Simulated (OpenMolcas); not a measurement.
**Multiconfigurational calculation for Pr³⁺**

System: Pr³⁺, among 6 point charges of −1 e at 2.56 Å, trigonal antiprism (D3d), axial distortion 0.98, whose field is part of the energies.
Method: state-averaged SS-CASPT2, IPEA shift 0.25, imaginary shift 0.1 hartree, closed shells 5s 5p correlated, active space 2 electrons in the shell 4f, basis ANO-RCC-VDZP, DKH2 scalar Hamiltonian, spin-orbit coupling by RASSI with atomic mean-field integrals (OpenMolcas).

Input file:
```
&GATEWAY
Coord
1

Pr 0.0 0.0 0.0
Basis=ANO-RCC-VDZP
Group=XYZ
NoMove
AngMom=0.0 0.0 0.0
AMFI
XField
3 Angstrom 0
0.000000 2.061612 1.517681 -1.000000
1.785408 -1.030806 1.517681 -1.000000
1.785408 1.030806 -1.517681 -1.000000
&SEWARD
&RASSCF
FileOrb=start.orb
Symmetry=1
Spin=3
nActEl=2 0 0
Inactive=15 12
Ras2=0 7
CIRoot=21 21 1
SDav=21
CIMx=300
Iter=120 100
PrWF=0.3
OrbListing=Nothing
MaxOrb=0
>>> COPY $Project.JobIph JOB001
&RASSCF
FileOrb=start.orb
Symmetry=1
Spin=1
nActEl=2 0 0
Inactive=15 12
Ras2=0 7
CIRoot=28 28 1
SDav=28
CIMx=300
Iter=120 100
PrWF=0.3
OrbListing=Nothing
MaxOrb=0
CIOnly
>>> COPY $Project.JobIph JOB002
&RASSI
NrOfJobIphs=2 21 27
1 2 3 4 5 6 7 8 9 10 11 12 13 14 15 16 17 18 19 20 21
1 2 3 4 5 6 7 8 9 10 11 12 13 14 15 16 17 18 19 20 21 22 23 24 25 26 27
IphNames
JOB001
JOB002
EJob
SpinOrbit
DIPRint=1.0
SOCoupling=1000.0
Subsets=2
Property=9
'ANGMOM' 1 'ANGMOM' 2 'ANGMOM' 3 'MLTPL  1' 1 'MLTPL  1' 2 'MLTPL  1' 3
'AMFI' 1 'AMFI' 2 'AMFI' 3
SOProperty=3
'ANGMOM' 1 'ANGMOM' 2 'ANGMOM' 3
>>> COPY JOB001 $Project.JobIph
&CASPT2
Multistate=21 1 2 3 4 5 6 7 8 9 10 11 12 13 14 15 16 17 18 19 20 21
NoMult
Frozen=14 9
IPEA=0.25
Imaginary=0.1
MaxIter=60
WThr=0.0 0.3 0.05
PrWF=0.5
NoMix
>>> COPY JOB002 $Project.JobIph
&CASPT2
Multistate=27 1 2 3 4 5 6 7 8 9 10 11 12 13 14 15 16 17 18 19 20 21 22
23 24 25 26 27
NoMult
Frozen=14 9
IPEA=0.25
Imaginary=0.1
MaxIter=60
WThr=0.0 0.3 0.05
PrWF=0.5
NoMix
```

The file start.orb holds starting orbitals from an earlier step. A driver script formed the levels outside the program, from RASSI's spin-orbit matrix and the CASPT2 energies (for multi-state variants, the effective Hamiltonian), averaged over the components of each term or state. The log and the time are those of the CASPT2 step.

Hardware: 1 CPU thread, shared host.

Launched with:
```bash
OMP_NUM_THREADS=1 MOLCAS_MEM=2252 MOLCAS_PROJECT=a pymolcas a.inp > a.log  # once for each step of the input, in one work folder
```

Log (extracts):
```
--- CASPT2 ---
Orbital specifications:
      -----------------------

      Symmetry species                           1   2
                                                ag  au
      Frozen orbitals                           14   9
      Inactive orbitals                          1   3
      Active orbitals                            0   7
      Secondary orbitals                        21  13
      Deleted orbitals                           0   0
      Number of basis functions                 36  32
Type of calculation                        SS-CASPT2
      Fock operator                              state-specific
      IPEA shift                                 0.25
      Real shift                                 0.00
      Imaginary shift                            0.10
      The input orbitals will be transformed to quasi-canonical
Reference energy:       -9232.2071289181
      E2 (Non-variational):      -0.2012174599
      Shift correction:          -0.0002034078
      E2 (Variational):          -0.2014208677
      Total energy:           -9232.4085497858
      Residual norm:              0.0000001111
      Reference weight:           0.94256
      Contributions to the CASPT2 correlation energy
      Active & Virtual Only:         -0.0034314828
      One Inactive Excited:          -0.0515924922
      Two Inactive Excited:          -0.1461934849
Reference energy:       -9232.2071289179
      E2 (Non-variational):      -0.2013423076
      Shift correction:          -0.0002040609
      E2 (Variational):          -0.2015463685
      Total energy:           -9232.4086752864
      Residual norm:              0.0000001105
      Reference weight:           0.94247
      Contributions to the CASPT2 correlation energy
      Active & Virtual Only:         -0.0034299953
      One Inactive Excited:          -0.0517178853
      Two Inactive Excited:          -0.1461944271
::    CASPT2 Root  1     Total energy:  -9232.40854979
::    CASPT2 Root  2     Total energy:  -9232.40867529
::    CASPT2 Root  3     Total energy:  -9232.40849829
::    CASPT2 Root  4     Total energy:  -9232.40804551
::    CASPT2 Root  5     Total energy:  -9232.40792897
::    CASPT2 Root  6     Total energy:  -9232.40758876
::    CASPT2 Root  7     Total energy:  -9232.40741080
::    CASPT2 Root  8     Total energy:  -9232.40743843
::    CASPT2 Root  9     Total energy:  -9232.40714324
::    CASPT2 Root 10     Total energy:  -9232.40697525
::    CASPT2 Root 11     Total energy:  -9232.40690630
::    CASPT2 Root 12     Total energy:  -9232.38512272
::    CASPT2 Root 13     Total energy:  -9232.38512222
::    CASPT2 Root 14     Total energy:  -9232.38530879
::    CASPT2 Root 15     Total energy:  -9232.38539326
::    CASPT2 Root 16     Total energy:  -9232.38546138
::    CASPT2 Root 17     Total energy:  -9232.38576508
::    CASPT2 Root 18     Total energy:  -9232.38597555
::    CASPT2 Root 19     Total energy:  -9232.29978609
::    CASPT2 Root 20     Total energy:  -9232.29927238
::    CASPT2 Root 21     Total energy:  -9232.29936429
--- CASPT2 ---
Orbital specifications:
      -----------------------

      Symmetry species                           1   2
                                                ag  au
      Frozen orbitals                           14   9
      Inactive orbitals                          1   3
      Active orbitals                            0   7
      Secondary orbitals                        21  13
      Deleted orbitals                           0   0
      Number of basis functions                 36  32
Type of calculation                        SS-CASPT2
      Fock operator                              state-specific
      IPEA shift                                 0.25
      Real shift                                 0.00
      Imaginary shift                            0.10
      The input orbitals will be transformed to quasi-canonical
Reference energy:       -9232.1759937031
      E2 (Non-variational):      -0.2013813150
      Shift correction:          -0.0002353269
      E2 (Variational):          -0.2016166419
      Total energy:           -9232.3776103450
      Residual norm:              0.0000001110
      Reference weight:           0.94180
      Contributions to the CASPT2 correlation energy
      Active & Virtual Only:         -0.0055898808
      One Inactive Excited:          -0.0496900262
      Two Inactive Excited:          -0.1461014080
Reference energy:       -9232.1758010927
      E2 (Non-variational):      -0.2017408634
      Shift correction:          -0.0002456463
      E2 (Variational):          -0.2019865098
      Total energy:           -9232.3777876025
      Residual norm:              0.0000001979
      Reference weight:           0.94146
      Contributions to the CASPT2 correlation energy
      Active & Virtual Only:         -0.0056343167
      One Inactive Excited:          -0.0499737124
      Two Inactive Excited:          -0.1461328343
::    CASPT2 Root  1     Total energy:  -9232.37761034
::    CASPT2 Root  2     Total energy:  -9232.37778760
::    CASPT2 Root  3     Total energy:  -9232.37820960
::    CASPT2 Root  4     Total energy:  -9232.37824698
::    CASPT2 Root  5     Total energy:  -9232.37745984
::    CASPT2 Root  6     Total energy:  -9232.37753513
::    CASPT2 Root  7     Total energy:  -9232.37668027
::    CASPT2 Root  8     Total energy:  -9232.37665704
::    CASPT2 Root  9     Total energy:  -9232.37678332
::    CASPT2 Root 10     Total energy:  -9232.32743487
::    CASPT2 Root 11     Total energy:  -9232.32719281
::    CASPT2 Root 12     Total energy:  -9232.32738350
::    CASPT2 Root 13     Total energy:  -9232.32554851
::    CASPT2 Root 14     Total energy:  -9232.32563758
::    CASPT2 Root 15     Total energy:  -9232.29958442
::    CASPT2 Root 16     Total energy:  -9232.29941869
::    CASPT2 Root 17     Total energy:  -9232.30137213
::    CASPT2 Root 18     Total energy:  -9232.30127226
::    CASPT2 Root 19     Total energy:  -9232.30112266
::    CASPT2 Root 20     Total energy:  -9232.30089788
::    CASPT2 Root 21     Total energy:  -9232.30093309
::    CASPT2 Root 22     Total energy:  -9232.30081631
::    CASPT2 Root 23     Total energy:  -9232.29972664
::    CASPT2 Root 24     Total energy:  -9232.29955861
::    CASPT2 Root 25     Total energy:  -9232.29950514
::    CASPT2 Root 26     Total energy:  -9232.29892354
::    CASPT2 Root 27     Total energy:  -9232.29887726
```

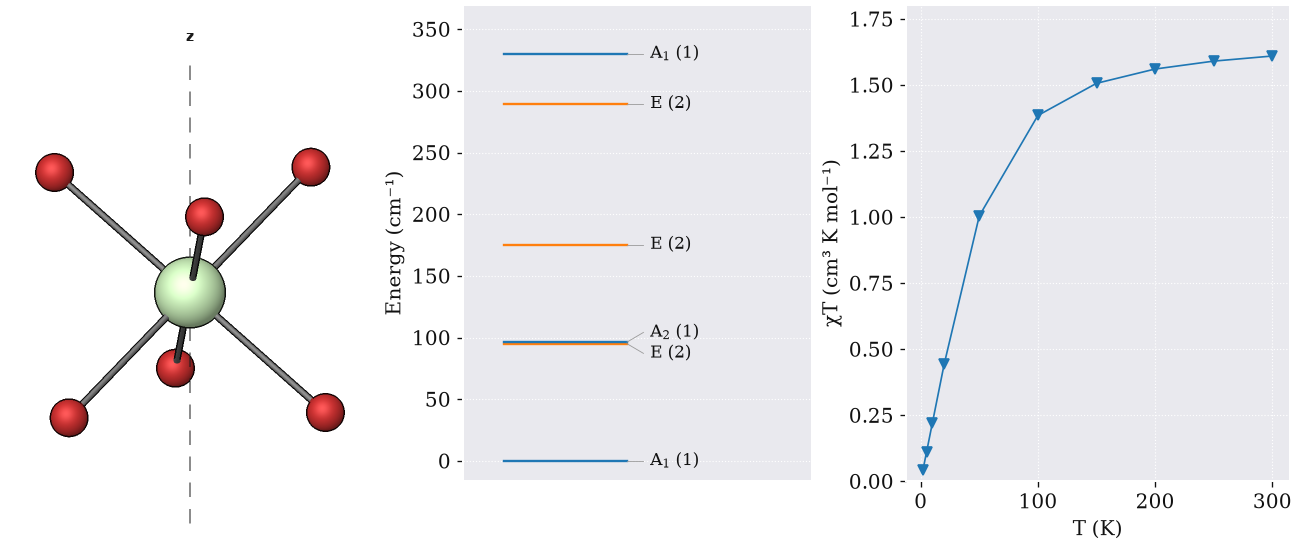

*Pr³⁺ (4f²) among 6 point charges of −1 e at 2.56 Å, arranged as: trigonal antiprism (D3d), axial distortion 0.98, with its levels and susceptibility. Labels give the representation in O, Td, D4 or D3 as the site allows (double group for half-integer spin) where it could be assigned and, in brackets, the degeneracy; spin-free states, where drawn, share the zero of the spin-orbit levels. Powder susceptibility by Van Vleck's formula.*

The ground level is A₁, non-degenerate, 97 % from states of spin multiplicity 3 (of the 28 states of multiplicity 1, 27 enter the spin-orbit step), effective J = 4.00, with |mJ| = 3 the largest share (82 %). The next level lies at 95 cm⁻¹ (E). The lowest J multiplet spreads over 330 cm⁻¹. χT is 0.0443 cm³ K mol⁻¹ at 2 K and 1.61 at 300 K, an effective moment of 3.59 μB.

Summary:

- outcome: converged
- energy of the lowest spin-free term: −9232.40861 hartree
- energy of the lowest spin-orbit level: −9232.42080 hartree
- CASPT2 correlation energy: −0.2015 hartree
- largest spread among components of a term: 41.9 cm⁻¹
- lowest reference weight: 0.926
- wall time: 11 s

Remarks:

Caveats: point charges have no covalency.
